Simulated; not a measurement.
# Magnetic state of Bi2Pt from several starts

Does Bi2Pt prefer parallel or opposed moments?

Method: PBE; plane-wave spin-polarised DFT, collinear, PAW, self-consistent single point; PAW set soft_1.

## 1. The starting structure

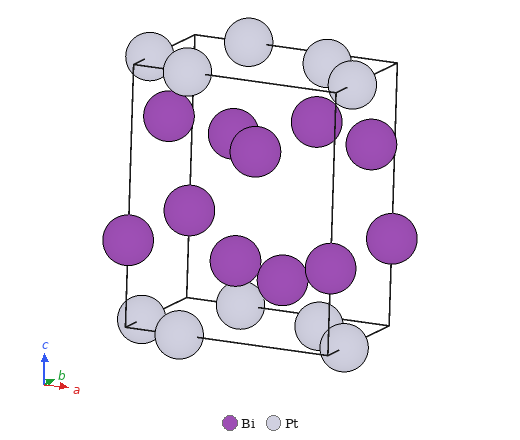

The starting structure, seen slightly off an axis (bismuth purple, platinum light grey). Some periodic images of atoms are drawn too.

## 2. Start 1: ferro +++

The density is converged from the given moments; the state reached depends on that start.

All moments start parallel, the simplest order.

Input file input.yaml:

```yaml
crystal:
  lattice:
    - [6.6199725988, 0.0, 0.0]
    - [-3.3099862994, 5.7330644429, 0.0]
    - [0.0, 0.0, 6.34723732]
  atoms:
    - { symbol: Bi, position: [0.0, 0.0, 0.33119534] }
    - { symbol: Bi, position: [0.66666667, 0.33333333, 0.21280371] }
    - { symbol: Bi, position: [0.33333333, 0.66666667, 0.21280371] }
    - { symbol: Bi, position: [0.61254754, 0.0, 0.73392804] }
    - { symbol: Bi, position: [0.0, 0.61254754, 0.73392804] }
    - { symbol: Bi, position: [0.38745246, 0.38745246, 0.73392804] }
    - { symbol: Pt, position: [0.26570798, 0.0, 0.99990404], spin: 0.6 }
    - { symbol: Pt, position: [0.0, 0.26570798, 0.99990404], spin: 0.6 }
    - { symbol: Pt, position: [0.73429202, 0.73429202, 0.99990404], spin: 0.6 }
magnetization:
  spin_polarized: true
kpoints:
  mp_grid: { grid: [6, 6, 6] }
hamiltonian:
  xc: pbe
  pseudopotentials: { kind: paw, paw: { folder: soft_1 } }
scf:
  occupations: { method: fermi_dirac, width: 0.05 }
  lower_state_search: "off"
checkpoint:
  write: ground.run
  compress: false
  write_wavefunctions: false
  write_every: 100000
```

The run is started by

```console
$ dft run input.yaml --threads 8 --pin off --max-ram 15360MiB --backend cpu --events-out ev --progress --plain --runs-dir out
```

Numbers of over 12 decimals in the logs are rounded to 6 here.

Log:

```text
Engine: dft, aarch64-unknown-linux-gnu
Pseudopotentials: kind: paw
Pseudopotential: Bi, paw, valence charge 15, recommended cutoff 420 eV (normal), soft_1/Bi.paw
Pseudopotential: Pt, paw, valence charge 18, recommended cutoff 420 eV (normal), soft_1/Pt.paw
Functional definition: PBE
  parameter kappa = 0.804
  parameter beta = 0.066725
  exchange = pbe_x(kappa = kappa, mu = beta*pi^2/3)
  correlation = pbe_c(beta = beta)
Crystal: 9 atoms, lattice volume = 240.895 Å³
Basis set: ecut = 420 eV, 4665 PW (Γ)
Bands: 88, of which v1, the nominal top of the filled ones, is band 72 counted from 1 (71 counted from 0)
Symmetry: 6 space group operations
Space group: P31m (ITA 157), of the structure as read, at distance tolerance 6.2e-5 Å
Magnetic group: BNS 157.53 (UNI 1283), of the structure as read, at distance tolerance 6.2e-5 Å
k-points: 34 of 216 (time reversal used)
Non-local potential: Bi, projectors of the file, l = 0: 2, l = 1: 2, l = 2: 2, l = 3: 1
Non-local potential: Pt, projectors of the file, l = 0: 3, l = 1: 2, l = 2: 2, l = 3: 1
PAW form: soft (Blöchl's): semilocal exchange-correlation on the pseudo side does not see the compensation charge
PAW one-centre angular grid: Bi, 590 points (default); XC on 64 Gauss nodes
PAW one-centre angular grid: Pt, 590 points (default); XC on 64 Gauss nodes
Initial density: superposition of atomic densities (chi_scale 0.1, normalization cell)
Starting moments: Σ|m| = 1.8 μB on 3 of 9 sites
Initial wavefunctions: pseudopotential atomic-orbital guess
Functional: x = pbe(κ = 0.804, μ = 0.219515), c = pbe(β = 0.066725)
iter 1 solved again at ethr=2.06e-3 eV; its pass at ethr=3.10e-3 eV (dr2=2.96e0 eV) is discarded
SCF iter   1: F=—  HF=-111972.123885 eV  |F-HF|=—  |Δ(HF+E_count)|=         —  Δρ=2.90e-2 (↑2.90e-2 ↓1.48e-2)  dr2=3.00e0  dr2_m=4.41e-1  M=0.147 μB ∫|m|=0.365 μB  β_m=0.30  ethr=2.06e-3  ⟨swp⟩=2.0  Hψ=29671  notcnv=0
preconditioner: auto → Kerker (q_TF=auto, 2.504 Å⁻¹)  [metal: Δε(μ)=0.026 eV  Ē_g=17.212 eV  σ=0.050 eV  W_gap=0.13  n_scr=70 (ndim 8)  ℏωp=26.2 eV  f_vac=0.000  D(μ)=3.59/eV (n_scr^D=20)]
spin=Collinear: Kerker preconditioning applied to the charge; magnetization (m = ρ↑ − ρ↓) channel mixes plain (no charge-response kernel on spin).
SCF iter   2: F=—  HF=-111971.755319 eV  |F-HF|=—  |Δ(HF+E_count)|=   3.69e-1  Δρ=1.83e-2 (↑1.83e-2 ↓1.20e-2)  dr2=1.39e0  dr2_m=2.43e-1  M=0.102 μB ∫|m|=0.269 μB  β_m=0.30  ethr=2.06e-3  ⟨swp⟩=2.0  Hψ=6689  notcnv=0
SCF iter   3: F=—  HF=-111971.592324 eV  |F-HF|=—  |Δ(HF+E_count)|=   1.63e-1  Δρ=1.05e-2 (↑8.52e-3 ↓1.05e-2)  dr2=7.81e-1  dr2_m=1.34e-1  M=0.071 μB ∫|m|=0.197 μB  β_m=0.30  ethr=9.66e-4  ⟨swp⟩=2.0  Hψ=8396  notcnv=0  defer=39
SCF iter   4: F=—  HF=-111971.476219 eV  |F-HF|=—  |Δ(HF+E_count)|=   1.16e-1  Δρ=7.29e-3 (↑7.29e-3 ↓4.35e-3)  dr2=6.13e-2  dr2_m=7.10e-2  M=0.053 μB ∫|m|=0.166 μB  β_m=0.30  ethr=5.42e-4  ⟨swp⟩=2.1  Hψ=7658  notcnv=0  defer=352
SCF iter   5: F=—  HF=-111971.479500 eV  |F-HF|=—  |Δ(HF+E_count)|=   3.28e-3  Δρ=4.59e-3 (↑4.59e-3 ↓4.17e-3)  dr2=2.18e-2  dr2_m=3.91e-2  M=0.037 μB ∫|m|=0.129 μB  β_m=0.30  ethr=4.26e-5  ⟨swp⟩=2.0  Hψ=7459  notcnv=0  defer=352
SCF iter   6: F=—  HF=-111971.484915 eV  |F-HF|=—  |Δ(HF+E_count)|=   5.42e-3  Δρ=3.21e-3 (↑3.10e-3 ↓3.21e-3)  dr2=2.55e-3  dr2_m=2.15e-2  M=0.026 μB ∫|m|=0.101 μB  β_m=0.30  ethr=1.51e-5  ⟨swp⟩=2.2  Hψ=9755  notcnv=0  defer=352
SCF iter   7: F=—  HF=-111971.487615 eV  |F-HF|=—  |Δ(HF+E_count)|=   2.70e-3  Δρ=2.41e-3 (↑2.27e-3 ↓2.41e-3)  dr2=8.92e-4  dr2_m=1.19e-2  M=0.018 μB ∫|m|=0.079 μB  β_m=0.30  ethr=1.77e-6  ⟨swp⟩=2.1  Hψ=7475  notcnv=0  defer=352
SCF iter   8: F=—  HF=-111971.489560 eV  |F-HF|=—  |Δ(HF+E_count)|=   1.94e-3  Δρ=1.76e-3 (↑1.71e-3 ↓1.76e-3)  dr2=1.09e-4  dr2_m=6.59e-3  M=0.013 μB ∫|m|=0.062 μB  β_m=0.30  ethr=6.20e-7  ⟨swp⟩=2.0  Hψ=9696  notcnv=0  defer=352
Mixer restart at iter 8: flushing history
spin-set hold released at iteration 8 (site moments contracting): the magnetisation degrees of freedom join the quasi-Newton model from the next iteration; the mixer history was flushed
SCF iter   9: F=—  HF=-111971.490464 eV  |F-HF|=—  |Δ(HF+E_count)|=   9.04e-4  Δρ=1.31e-3 (↑1.27e-3 ↓1.31e-3)  dr2=6.53e-5  dr2_m=3.67e-3  M=0.009 μB ∫|m|=0.049 μB  β_m=0.65  ethr=7.59e-8  ⟨swp⟩=2.0  Hψ=7241  notcnv=0  defer=352
SCF iter  10: F=—  HF=-111971.491520 eV  |F-HF|=—  |Δ(HF+E_count)|=   1.06e-3  Δρ=5.16e-5 (↑5.16e-5 ↓4.72e-5)  dr2=6.93e-6  dr2_m=4.63e-6  M=-0.001 μB ∫|m|=0.006 μB  β_m=0.82  ethr=4.53e-8  ⟨swp⟩=2.9  Hψ=11119  notcnv=0  defer=352
SCF iter  11: F=—  HF=-111971.491528 eV  |F-HF|=—  |Δ(HF+E_count)|=   8.55e-6  Δρ=2.00e-5 (↑1.80e-5 ↓2.00e-5)  dr2=3.24e-6  dr2_m=5.43e-7  M=-0.000 μB ∫|m|=0.002 μB  β_m=0.91  ethr=4.81e-9  ⟨swp⟩=2.0  Hψ=7765  notcnv=0  defer=352
SCF iter  12: F=—  HF=-111971.491530 eV  |F-HF|=—  |Δ(HF+E_count)|=   1.68e-6  Δρ=7.27e-6 (↑6.99e-6 ↓7.27e-6)  dr2=9.70e-7  dr2_m=1.66e-9  M=-0.000 μB ∫|m|=0.000 μB  β_m=0.93  ethr=2.25e-9  ⟨swp⟩=2.0  Hψ=7604  notcnv=0  defer=352
SCF iter  13: F=—  HF=-111971.491530 eV  |F-HF|=—  |Δ(HF+E_count)|=   4.22e-8  Δρ=5.53e-6 (↑5.53e-6 ↓3.31e-6)  dr2=4.44e-7  dr2_m=9.69e-9  M=0.000 μB ∫|m|=0.000 μB  β_m=0.96  ethr=6.73e-10  ⟨swp⟩=2.0  Hψ=7242  notcnv=0  defer=352
iter 14 did not close the SCF: its close was put off for a magnetic moment that had not settled (scf_convergence_deferred on its scf_iter line)
SCF iter  14: F=-111971.491530 eV  HF=-111971.491530 eV  |F-HF|=1.47e-8  |Δ(HF+E_count)|=   1.54e-9  Δρ=1.38e-6 (↑1.38e-6 ↓1.25e-6)  dr2=2.57e-8  dr2_m=1.86e-9  M=0.000 μB ∫|m|=0.000 μB  β_m=0.91  ethr=6.94e-11  ⟨swp⟩=1.1  Hψ=13375  notcnv=0
SCF iter  15: F=-111971.491530 eV  HF=-111971.491530 eV  |F-HF|=1.03e-9  |Δ(HF+E_count)|=  9.60e-10  Δρ=3.16e-7 (↑2.70e-7 ↓3.16e-7)  dr2=1.94e-9  dr2_m=6.63e-11  M=0.000 μB ∫|m|=0.000 μB  ethr=1.79e-11  ⟨swp⟩=1.0  Hψ=15763  notcnv=0
WARN: the starting moments were not kept: the SCF closed with an absolute magnetisation of 2.6e-5 μB, where they sum to 1.8 μB in size (3 sites). That is at most 0.1 of that sum. Measured as dr2_m measures the in/out step, that magnetisation stands 1.5e-11 eV from none, at or under the dr2_threshold of 1.0e-7 eV: it is no larger than a step whose dr2_m would equal this threshold. The system may hold no moment; this S [...]
SCF 1 converged in 15 iterations: F = -111971.491530 eV  dr2 = 1.94e-9
  greatest PAW one-centre occupation: 1.000 electrons in one spin orbital (limit 2), on the Pt atom at site 7 (counted from 0), in its partial waves of l = 0
SCF converged after 15 iterations
Magnetization: 0.0000 μB (72.0000 up, 72.0000 down)
Absolute magnetization: 0.0000 μB (∫|ρ↑−ρ↓|, with the PAW one-centre terms)
Spin contamination: 0.0000 ħ² per cell (⟨S²⟩ above its minimum at these occupations)
Per-site moments (μB) at R_I (Å): [(-5.123387993060856e-7, 1.130860), (1.6291449068103067e-6, 1.158215), (1.6291449068010154e-6, 1.158215), (4.9837471791209154e-8, 1.167547), (4.983747150826884e-8, 1.167547), (4.983747182171006e-8, 1.167547), (-1.3650597710111765e-6, 1.130860), (-1.3650597709799217e-6, 1.130860), (-1.3650597710818714e-6, 1.130860)]
Free energy (F): -111971.491530 eV
Harris-Foulkes:  -111971.491530 eV  (|F-HF|=1.03e-9)
Internal energy: -111971.460361 eV  (E = F + TS)
E sigma→0 (E₀):  -111971.475946 eV
Entropy (-TS):   -0.031169 eV (-3.463 meV/atom)
Fermi energy:    13.316935 eV
--- Per-component energies (eV) ---
  E_band       = -1283.785707
  E_kinetic    = 3319.573329
  E_local      = -15647.308015  (includes V_loc(G=0)·N_el)
  E_nonlocal   = 3061.222450
  E_hartree    = 6153.915969
  E_xc         = -1607.074482
  E_vxc        = -1601.594100  (∫ρ·V_xc dr)
  E_paw        = -92433.837608  (= ΣΔE_a)
  E_vpaw       = -2723.512588  (= ΣTr[D̂ρ^β])
  E_aug_tail   = 0.004601  (compensation charges beyond the density's cutoff)
  E_ewald      = -14817.956605
  E_smearing   = -0.031169  (= −TS)
  E_closure    = 0.000000  (closes the sum)
  Σ components = -111971.491530   (vs F -111971.491530, Δ=0.00e0)
```

Elapsed: 40 s, on 8 threads of Arm Neoverse N1, shared host; peak memory 1.6 GiB.

In the SCF lines HF is the Harris–Foulkes energy and dr2 the Hartree energy of the density residual, in eV; the loop may stop once dr2 is under the threshold and the program's other checks hold. Hψ counts applications of the Hamiltonian.

The site moment vanishes on all atoms.

The run ends non-magnetic by the rule used here (no moment over 0.15 μB; the largest is 0.000).

## 3. Run 2 (ferri ++−)

Now an order with opposed moments, at the same cutoff and smearing.

input.yaml: that of step 2 with these lines changed.

```diff
@@ -14,3 +14,3 @@
     - { symbol: Pt, position: [0.0, 0.26570798, 0.99990404], spin: 0.6 }
-    - { symbol: Pt, position: [0.73429202, 0.73429202, 0.99990404], spin: 0.6 }
+    - { symbol: Pt, position: [0.73429202, 0.73429202, 0.99990404], spin: -0.6 }
 magnetization:
```

Log:

```text
[...]
Crystal: 9 atoms, lattice volume = 240.895 Å³
Basis set: ecut = 420 eV, 4665 PW (Γ)
Bands: 88, of which v1, the nominal top of the filled ones, is band 72 counted from 1 (71 counted from 0)
Symmetry: 2 space group operations
[...]
k-points: 68 of 216 (time reversal used)
[...]
Starting moments: Σ|m| = 1.8 μB on 3 of 9 sites
[...]
SCF iter  15: F=-111971.491530 eV  HF=-111971.491530 eV  |F-HF|=2.43e-9  |Δ(HF+E_count)|=   1.28e-9  Δρ=5.34e-7 (↑3.70e-7 ↓5.34e-7)  dr2=3.71e-9  dr2_m=8.42e-11  M=0.000 μB ∫|m|=0.000 μB  ethr=2.20e-11  ⟨swp⟩=1.0  Hψ=32063  notcnv=0
[...]
SCF 1 converged in 15 iterations: F = -111971.491530 eV  dr2 = 3.71e-9
[...]
SCF converged after 15 iterations
Magnetization: 0.0000 μB (72.0000 up, 72.0000 down)
Absolute magnetization: 0.0000 μB (∫|ρ↑−ρ↓|, with the PAW one-centre terms)
[...]
Per-site moments (μB) at R_I (Å): [(-1.3836158531169077e-7, 1.130860), (7.359969118795974e-7, 1.158215), (7.359969119279174e-7, 1.158215), (-1.1025419896921575e-7, 1.167547), (-1.1025419914045169e-7, 1.167547), (5.252225433238267e-7, 1.167547), (-2.0862526625865066e-6, 1.130860), (-2.086252662448118e-6, 1.130860), (1.117772228250989e-6, 1.130860)]
Free energy (F): -111971.491530 eV
[...]
Internal energy: -111971.460361 eV  (E = F + TS)
E sigma→0 (E₀):  -111971.475946 eV
Entropy (-TS):   -0.031169 eV (-3.463 meV/atom)
Fermi energy:    13.316935 eV
[...]
```

The job ended after 81 s (8 threads; peak memory 2.3 GiB).

The site moment vanishes on all atoms.

The run ends non-magnetic by the rule used here (no moment over 0.15 μB; the largest is 0.000).

## 4. Summary of results

| Quantity | Value |
| --- | --- |
| lowest state found | non-magnetic |
| starts that kept a moment | 0 of 2 |

What this shows: None of the 2 starts keeps a moment, so these runs find no magnetism at this level; orders in larger cells may still exist. The runs' energies spread over under 0.001 meV an atom.

To bear in mind: Only free energies at a smearing of 0.05 eV are compared; with states at the Fermi level the differences shift at zero width. Only 1 distinct end states were reached, which is no proof of the ground state: further patterns and wavevectors are not in the ranking. The cell is a computed entry of a database, at its computed volume; whether it is the phase that this substance takes at low temperature was not checked, so the results belong to this structure alone. The program's own search for lower states was off in the run that this rests on.

[Logs and program files are shortened in this print: banners, set-up blocks, solver, clock and traceback lines can be left out without a mark of their own.]

[Logs are printed without paths, hosts, clocks, repeated set-up lines and the standing remarks that a program may print on its own settings, such as how far it seeks lower states.]

[Hosts, paths, dates, database ids (printed as entryN), source tags and the programs' standing remarks are cut or masked in the printed files.]

[Where a cell is said to come from a database of computed structures, the database is the Materials Project.]
